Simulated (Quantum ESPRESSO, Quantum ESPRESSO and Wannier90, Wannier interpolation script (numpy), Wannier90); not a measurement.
**MnSe: cost and accuracy of the Hall conductivities**

Aim: repeat the whole chain for MnSe with tighter settings, and see what each step buys.

Main program and level: Quantum ESPRESSO and Wannier90; PBE, plane waves, spinors with spin–orbit coupling; Wannier interpolation.

The database entry behind the starting cell is an old determination (1938), so it need not match the best structure at ambient conditions.

## (1) The structure

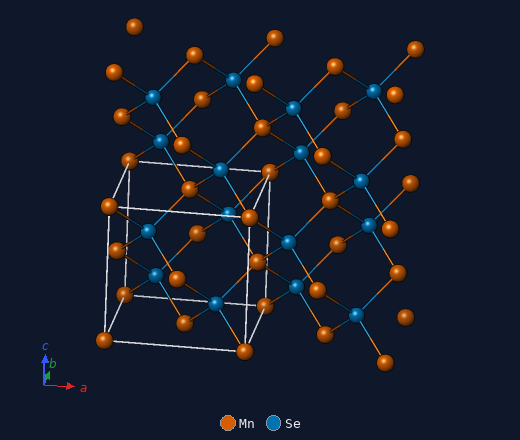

The starting structure, seen slightly off an axis (manganese orange, selenium blue). 2×1×2 cells are drawn. This picture shows the conventional cell, with its axes. Bonds to atoms that aren't drawn are left out. Some periodic images of atoms are drawn too.

The cell is taken from the Crystallography Open Database. 

## (2) Self-consistent run, Quantum ESPRESSO

Without spin–orbit coupling the anomalous Hall conductivity of a collinear magnet vanishes, so the run uses two-component states. It also sets the energy scale for the windows of the Wannier step. With the coupling on, the direction of the moments lowers the symmetry and decides which components may be finite.

Starting order: parallel moments, majority spin along (0.00, 1.00, 0.00).

Input file scf.in:

```
&control
  calculation = 'scf', prefix = 'w', outdir = './tmp', pseudo_dir = './pseudo'
/
&system
  ibrav = 0, nat = 2, ntyp = 2
  ecutwfc = 72
  occupations = 'smearing', smearing = 'fd', degauss = 0.003675
  nbnd = 41
  noncolin = .true., lspinorb = .true.
  starting_magnetization(1) = 0.450, angle1(1) = 90.0000, angle2(1) = 90.0000
/
&electrons
  conv_thr = 1e-09, mixing_beta = 0.4, mixing_mode = 'plain', electron_maxstep = 100
/
CELL_PARAMETERS angstrom
 0.00000000 2.91000000 2.91000000
 2.91000000 0.00000000 2.91000000
 2.91000000 2.91000000 0.00000000
ATOMIC_SPECIES
 Mn 1.0 Mn.upf
 Se 1.0 Se.upf
ATOMIC_POSITIONS crystal
 Mn 0.00000000 0.00000000 0.00000000
 Se 0.25000000 0.25000000 0.25000000
K_POINTS automatic
 5 5 5 0 0 0
```

On the command line:

```
OMP_NUM_THREADS=1 mpirun -n 4 pw.x -nk 4 -in scf.in > scf.out
```

Output:

```text
[excerpt: banner, timings and solver notes left out]
Program PWSCF v.7.5 starts
     bravais-lattice index     =            0
     lattice parameter (alat)  =       7.7769  a.u.
     unit-cell volume          =     332.5872 (a.u.)^3
     number of atoms/cell      =            2
     number of atomic types    =            2
     number of electrons       =        31.00
     number of Kohn-Sham states=           41
[...]
Called by *egterg:
     Called by h_psi:
                                        0.00s GPU  (     293 calls)
     General routines
     Parallel routines
=------------------------------------------------------------------------------=
   JOB DONE.
=------------------------------------------------------------------------------=
=------------------------------------------------------------------------------=
   JOB DONE.
=------------------------------------------------------------------------------=
[key lines of the parts left out:]
total magnetization       =    -0.00     4.93    -0.00 Bohr mag/cell
!    total energy              =    -460.27459477 Ry
the Fermi energy is     8.6308 ev
convergence has been achieved in  10 iterations
```

The job ended after 44 s (4 MPI ranks of Intel Xeon at 2.70GHz, shared host).

This step gave:

| Quantity | Value |
| --- | --- |
| Fermi energy | 8.631 eV |
| magnetization | 0, 4.93, 0 μB |
| absolute magnetization | 4.93 μB |

The run ends ferromagnetic, in the typed pattern.

## (3) States on the Wannier mesh

This interface needs every point of a uniform mesh, without symmetry, and many empty states for the outer window.

Input file nscf.in:

```
&control
  calculation = 'nscf', prefix = 'w', outdir = './tmp', pseudo_dir = './pseudo', verbosity = 'low'
/
&system
  ibrav = 0, nat = 2, ntyp = 2
  ecutwfc = 72
  occupations = 'smearing', smearing = 'fd', degauss = 0.003675
  nbnd = 50
  noncolin = .true., lspinorb = .true.
  starting_magnetization(1) = 0.450, angle1(1) = 90.0000, angle2(1) = 90.0000
  nosym = .true., noinv = .true.
/
&electrons
  conv_thr = 1e-09, mixing_beta = 0.4, mixing_mode = 'plain', electron_maxstep = 100, diago_full_acc = .true.
/
CELL_PARAMETERS angstrom
 0.00000000 2.91000000 2.91000000
 2.91000000 0.00000000 2.91000000
 2.91000000 2.91000000 0.00000000
ATOMIC_SPECIES
 Mn 1.0 Mn.upf
 Se 1.0 Se.upf
ATOMIC_POSITIONS crystal
 Mn 0.00000000 0.00000000 0.00000000
 Se 0.25000000 0.25000000 0.25000000
K_POINTS crystal
64
 0.0000000000 0.0000000000 0.0000000000 0.01562500
 0.0000000000 0.0000000000 0.2500000000 0.01562500
 0.0000000000 0.0000000000 0.5000000000 0.01562500
 ... (the rest of the uniform mesh)
```

On the command line:

```
OMP_NUM_THREADS=1 mpirun -n 4 pw.x -nk 4 -in nscf.in > nscf.out
```

Output:

```text
[excerpt: banner, timings and solver notes left out]
[banner, memory and clock lines left out]
     bravais-lattice index     =            0
     lattice parameter (alat)  =       7.7769  a.u.
     unit-cell volume          =     332.5872 (a.u.)^3
     number of atoms/cell      =            2
     number of atomic types    =            2
     number of electrons       =        31.00
     number of Kohn-Sham states=           50
     kinetic-energy cutoff     =      72.0000  Ry
     charge density cutoff     =     288.0000  Ry
[...]
-37.6430 -37.2905  -5.0705  -4.8564   3.4194   3.9328   3.9690   4.4858
     5.1780   5.1958   5.6021   5.7134   6.6563   8.2769   8.3670   9.3918
     9.4088  10.2416  10.8933  11.1747  11.2003  11.8471  14.2913  14.5891
    14.6250  15.1002  15.6823  15.7120  18.0896  18.0984  18.3826  19.0215
    19.0310  19.2923
     the Fermi energy is     8.6374 ev
     (compare with:     8.6308 eV, computed in scf)
     XML data file, pseudopotentials, collected wavefunctions
                                        0.00s GPU  (     706 calls)
                                        0.00s GPU  (     706 calls)
```

Wall time 92 s (4 MPI ranks); 6.1 min of CPU time.

## (4) Overlaps, projections and spin matrices

Overlaps between neighbouring points give spreads and the position operator; the spin matrices serve the spin current.

Input file pw2wan.in:

```
&inputpp
  outdir = './tmp', prefix = 'w', seedname = 'w'
  write_mmn = .true., write_amn = .true., write_spn = .true., spn_formatted = .true.
/
```

On the command line:

```
OMP_NUM_THREADS=1 mpirun -n 4 pw2wannier90.x -in pw2wan.in > pw2wannier90.out
```

Output:

```text
[excerpt: banner, timings and solver notes left out]
[banner, memory and clock lines left out]
     Reading nscf_save data
     ./tmp/w.save/
     IMPORTANT: XC functional enforced from input :
     Exchange-correlation= PBE
                           (   1   4   3   4   0   0   0)
     Any further DFT definition will be discarded
     Please, verify this is what you really want
     Reading collected, re-writing distributed wavefunctions
      Spin CASE ( non-collinear )
  Wannier mode is: standalone
  -----------------
  *** Reading nnkp
  -----------------
[...]
0.000000    0.000000    0.000000  2  1  1    1.000000
[... cut ...]
  *** Compute  A projections
  Number of local k points =       64
  AMN calculated
  ---------------
  *** Compute  M
  ---------------
  Number of local k points =       64
  MMN calculated
  ------------------
  *** Compute  Spin
  ------------------
  Number of local k points =       64
  SPIN calculated
  *** Orbital terms are not computed
  *** SHC terms are not computed
  ----------------
  *** Write bands
  ----------------
  *** Plot info is not printed
  *** Parity info is not printed
  ------------
  *** Stop pp
  ------------
     Internal routines:
     Internal routines:
```

The job ended after 18 s (4 MPI ranks; 70 s of CPU time).

## (5) Wannier90

Wannier90 first disentangles the subspace, then fixes the gauge.

Input file w.win:

```
num_wann = 20
num_bands = 32
exclude_bands = 1-18
dis_win_max = 19.24
dis_froz_max = 10.63
dis_num_iter = 200
dis_conv_tol = 1e-7
dis_mix_ratio = 0.8
num_iter = 200
conv_tol = 1e-6
conv_window = 4
num_print_cycles = 50
guiding_centres = true
spinors = true
spn_formatted = true
write_u_matrices = true
begin projections
f=0.000000,0.000000,0.000000:s;d
f=0.250000,0.250000,0.250000:s;p
end projections
begin unit_cell_cart
ang
 0.00000000 2.91000000 2.91000000
 2.91000000 0.00000000 2.91000000
 2.91000000 2.91000000 0.00000000
end unit_cell_cart
begin atoms_frac
Mn 0.00000000 0.00000000 0.00000000
Se 0.25000000 0.25000000 0.25000000
end atoms_frac
mp_grid = 4 4 4
begin kpoints
 0.0000000000 0.0000000000 0.0000000000
 0.0000000000 0.0000000000 0.2500000000
 0.0000000000 0.0000000000 0.5000000000
 ... (the rest of the uniform mesh)
end kpoints
```

On the command line:

```
OMP_NUM_THREADS=1 mpirun -n 4 wannier90.x w > wannier90.out
```

Output:

```text
[excerpt: banners, tables of k-points and intermediate centres left out]
                                    SYSTEM
                                    ------
                              Lattice Vectors (Ang)
                    a_1     0.000000   2.910000   2.910000
                    a_2     2.910000   0.000000   2.910000
                    a_3     2.910000   2.910000   0.000000
                   Unit Cell Volume:      49.28434  (Ang^3)
                        Reciprocal-Space Vectors (Ang^-1)
                    b_1    -1.079585   1.079585   1.079585
[...]
 All done: wannier90 exiting
```

Numbers from this step:

```yaml
gauge_invariant_spread: 22.01 Å²
diagonal_spread: 0.1164 Å²
off_diagonal_spread: 6.229 Å²
total_spread: 28.36 Å²
```

Interpolated by postw90 (geninterp) along a path through the zone, the model misses the run's bands near the Fermi energy by 19 meV r.m.s. (138 meV at most).

## (6) Berry-phase sums

The Berry curvature peaks sharply where spin–orbit coupling splits states near the Fermi energy, so the sum is repeated on finer meshes, and a temperature smooths the occupation step.

A script takes Wannier90's subspace and gauge as they are, with no iterations of its own, and reads the exact spin matrices. Pairs of states closer than 0.02 eV are damped in the spin and orbital sums (the key broadening serves the optics alone). Meshes are rounded to multiples of the Wannier mesh, and the results are averaged over the point group, which imposes its zeros and equalities. Vectors are given as (σ_yz, σ_zx, σ_xy). The axis is that of the majority spin, which the programs print as a positive magnetization (up less down electrons); the magnetic moment of electrons points against their spin, so papers that count along it give the other sign.

Input file berry.in:

```
seed = w
model = wannier90
reduce_mesh = true
fermi_energy = 8.63079
temperature = 300
threads = 4
electrons = 13
moments = 0.000 4.239 0.000  0.000 0.094 -0.000
meshes = 28 28 28  64 64 64  92 92 92
outer_window = -5.56 19.24
frozen_window = -5.56 10.63
broadening = 0.05
plane = -0.0 -0.5 -0.5  0 1 0  0 0 1
plane_points = 61
node_window = 0.2
node_mesh = 14
```

On the command line:

```
python berry.py berry.in
```

Output:

```text
Wannier interpolation of Berry-phase quantities

 bands 32, functions 20, k-points 64 (4 4 4), neighbours 8
 states in the outer window: 26 to 31; frozen: 16 to 18
 subspace: Omega_I = 22.0121 A^2 [...]; least singular value of the projections 3.51e-01; [...]; share on the trial orbitals 0.9784
 total spread 28.3577 A^2
   n      centre (A)                     spread (A^2)
   1    0.0003    0.0000    0.0000     3.0435
   2   -0.0003    0.0000    0.0000     3.0435
   3   -0.0001    0.0000    0.0000     0.7763
   4    0.0001    0.0000    0.0000     0.7763
   5    0.0005    0.0000    0.0000     0.8553
   6   -0.0005    0.0000    0.0000     0.8553
[...]
sums are averaged over 8 operations of the point group (4 with time reversal)
 Fermi level of the model for 13 electrons at 300 K: 8.6548 eV (+24 meV from the typed one)
 model ready after 10 s

 anomalous Hall conductivity at the Fermi level (S/cm)
   mesh            T = 0: yz          zx          xy    |  T: yz          zx          xy       seconds   points summed
   28   28   28          0.0       -11.6         0.0  |         0.0       -25.3         0.0       8.5     21952
   64   64   64          0.0       -12.7         0.0  |         0.0       -22.8         0.0      13.8     37696
   92   92   92          0.0       -12.0         0.0  |         0.0       -22.9         0.0      39.8    106368
 mesh 28 28 28: spin Hall z:xy x:yz y:zx       3.6      -0.2       6.8; orbital     -38.7      32.6      13.7; Nernst   0.000   0.343   0.000
 mesh 64 64 64: spin Hall z:xy x:yz y:zx       3.6      -0.1       5.6; orbital     -38.9      33.8      13.6; Nernst   0.000   0.326   0.000
 mesh 92 92 92: spin Hall z:xy x:yz y:zx       3.6      -0.1       5.7; orbital     -39.7      33.6      13.4; Nernst   0.000   0.327   0.000
 largest part removed by the averaging on the shifted mesh 28 28 28 (noise of model and mesh): ahc 2, shc 1, ohc 4

 at the Fermi level, T = 300 K: states below 13.000, density of states 0.897 /eV a cell
 anomalous Nernst conductivity yz zx xy (A/(m K)):     0.000     0.327     0.000
 plasma energies xx yy zz (eV):    1.069    1.087    1.069
 spin moment of the model (muB):    0.000    4.946    0.000
 orbital moment about the atoms (muB):   0.0000   0.0190   0.0000
 spin Hall conductivity ((hbar/e) S/cm); rows current, columns field
   x         0.0        0.0        0.0
             0.0        0.0       -0.1
             0.0       -3.6        0.0
   y         0.0        0.0       -5.7
             0.0        0.0        0.0
             5.7        0.0        0.0
   z         0.0        3.6        0.0
             0.1        0.0        0.0
             0.0        0.0        0.0
 orbital (atom-centred) Hall conductivity ((hbar/e) S/cm); rows current, columns field
   x         0.0        0.0        0.0
             0.0        0.0       33.6
             0.0       39.7        0.0
   y         0.0        0.0      -13.4
             0.0        0.0        0.0
            13.4        0.0        0.0
   z         0.0      -39.7        0.0
           -33.6        0.0        0.0
             0.0        0.0        0.0
 Berry curvature dipole D_ab:   0.0004   0.0000   0.0000   0.0000   0.0000   0.0000   0.0000   0.0000  -0.0004

[...]
curvature map on 61 x 61 points: largest |Omega| x y z (A^2)      167.7      137.3      140.1

 touching points of neighbouring bands within 0.2 eV: 1 found (0 s; the search isn't exhaustive)
    k (fractional)              lower band  E-EF (eV)  Chern number
   0.0217   0.0000   0.0217       11       0.101       -1

 done after 75 s
```

Run time: 75 s. Hardware: 4 threads; peak memory 0.15 GiB.

Counting electrons on the dense mesh moves the Fermi energy by +24 meV from the typed one; the mesh and smearing of the self-consistent run and the miss of the model all enter. All sums of the script use the moved value.

The model follows the run's bands within 1.5 eV of the Fermi energy to 19 meV r.m.s. and 138 meV at worst, inside the 50 and 400 meV that were set as limits.

On the meshes from coarse to fine the Hall conductivity along the spin axis at 300 K reads -25, -23 and -23 S/cm. The value is small.

On the meshes from coarse to fine the spin Hall component y:zx at 300 K reads 7, 6 and 6 (hbar/e) S/cm. The value is small.

T = 300 K, mesh [92, 92, 92]. Table of anomalous Hall conductivity, zx by shift of the Fermi energy, zero at the neutral filling:

```tsv
shift of the Fermi energy (eV)	anomalous Hall conductivity, zx (S/cm)
-1.4	-201
-1.2	-285
-1.0	-365
-0.8	-105
-0.6	9.20
-0.4	17.1
-0.2	11.2
0.0	-22.9
0.2	-97.4
0.4	-114
0.6	-421
0.8	-567
1.0	499
1.2	77.7
1.4	116
```

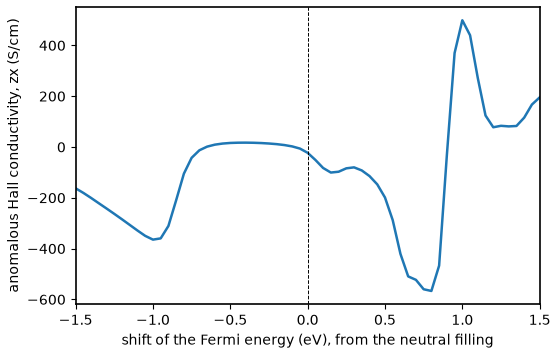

Anomalous Hall conductivity, zx, plotted against shift of the Fermi energy.

T = 300 K, mesh [92, 92, 92]. The spin Hall conductivity, y:zx by shift of the Fermi energy, zero at the neutral filling:

```tsv
shift of the Fermi energy (eV)	spin Hall conductivity, y:zx ((hbar/e) S/cm)
-1.4	97.0
-1.2	141
-1.0	182
-0.8	54.9
-0.6	-1.90
-0.4	-6.5
-0.2	-4
0.0	5.70
0.2	0.2
0.4	-57.3
0.6	-202
0.8	-210
1.0	212
1.2	38.2
1.4	50.8
```

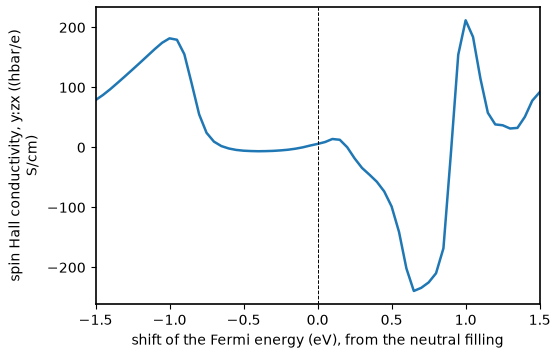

Spin Hall conductivity, y:zx, plotted against shift of the Fermi energy.

## (7) Self-consistent run, Quantum ESPRESSO

The chain is run anew with the cutoff, the self-consistent mesh and the top of the frozen window raised together, so their effects aren't told apart.

Starting order: parallel moments, majority spin along (0.00, 1.00, 0.00).

Changes to scf.in since step 2:

```diff
@@ -5,3 +5,3 @@
   ibrav = 0, nat = 2, ntyp = 2
-  ecutwfc = 72
+  ecutwfc = 82
   occupations = 'smearing', smearing = 'fd', degauss = 0.003675
@@ -25,2 +25,2 @@
 K_POINTS automatic
- 5 5 5 0 0 0
+ 6 6 6 0 0 0
```

On the command line:

```
OMP_NUM_THREADS=1 mpirun -n 4 pw.x -nk 4 -in scf.in > scf.out
```

Output:

```text
[excerpt: banner, timings and solver notes left out]
[banner, memory and clock lines left out]
     bravais-lattice index     =            0
     lattice parameter (alat)  =       7.7769  a.u.
     unit-cell volume          =     332.5872 (a.u.)^3
     number of atoms/cell      =            2
     number of atomic types    =            2
     number of electrons       =        31.00
[...]
xc contribution           =     -85.17081192 Ry
     ewald contribution        =    -235.51549340 Ry
     total magnetization       =     0.00     4.93    -0.00 Bohr mag/cell
     absolute magnetization    =     4.93 Bohr mag/cell
     convergence has been achieved in  10 iterations
     XML data file, charge density, pseudopotentials, collected wavefunctions
                                        0.00s GPU  (     534 calls)
                                        0.00s GPU  (     534 calls)
[key lines of the parts left out:]
!    total energy              =    -460.29398177 Ry
the Fermi energy is     8.6345 ev
```

The job ended after 73 s (4 MPI ranks; 4.8 min of CPU time).

Read from the output:

```
Fermi energy           : 8.634 eV
magnetization          : 0, 4.93, 0 μB
absolute magnetization : 4.93 μB
```

The run ends ferromagnetic, in the typed pattern.

Against the run before, the free energy moves by -132 meV an atom.

## (8) Subspace and localisation

Wannier90 is run for this member, with up to 200 localisation steps.

Changes to w.win since step 5:

```diff
@@ -3,4 +3,4 @@
 exclude_bands = 1-18
-dis_win_max = 19.24
-dis_froz_max = 10.63
+dis_win_max = 19.23
+dis_froz_max = 11.56
 dis_num_iter = 200
```

On the command line:

```
OMP_NUM_THREADS=1 mpirun -n 4 wannier90.x w > wannier90.out
```

Output:

```text
[excerpt: banners, tables of k-points and intermediate centres left out]
                                    SYSTEM
                                    ------
                              Lattice Vectors (Ang)
                    a_1     0.000000   2.910000   2.910000
                    a_2     2.910000   0.000000   2.910000
                    a_3     2.910000   2.910000   0.000000
                   Unit Cell Volume:      49.28434  (Ang^3)
                        Reciprocal-Space Vectors (Ang^-1)
                    b_1    -1.079585   1.079585   1.079585
[...]
 All done: wannier90 exiting
```

Wannier90's subspace iteration was stopped at its cap, which is common practice; the check of the interpolation is the first test of the model.

This step gave:

```
gauge-invariant spread : 22.04 Å²
diagonal spread        : 0.1650 Å²
off-diagonal spread    : 4.887 Å²
total spread           : 27.09 Å²
```

Interpolated by postw90 (geninterp) along a path through the zone, the model misses the run's bands near the Fermi energy by 24 meV r.m.s. (171 meV at most).

[end of part 1 of 2]

[Logs and program files are shortened in this print: banners, set-up blocks, solver, clock and traceback lines can be left out without a mark of their own.]

[Logs are printed without paths, hosts, clocks, repeated set-up lines and the standing remarks that a program may print on its own settings, such as how far it seeks lower states.]

[Hosts, paths, dates, database ids (printed as entryN), source tags and the programs' standing remarks are cut or masked in the printed files.]

[Where a cell is said to come from a database of computed structures, the database is the Materials Project.]

[Lattice constants of own cells that a recipe calls measured were typed without a cited source.]
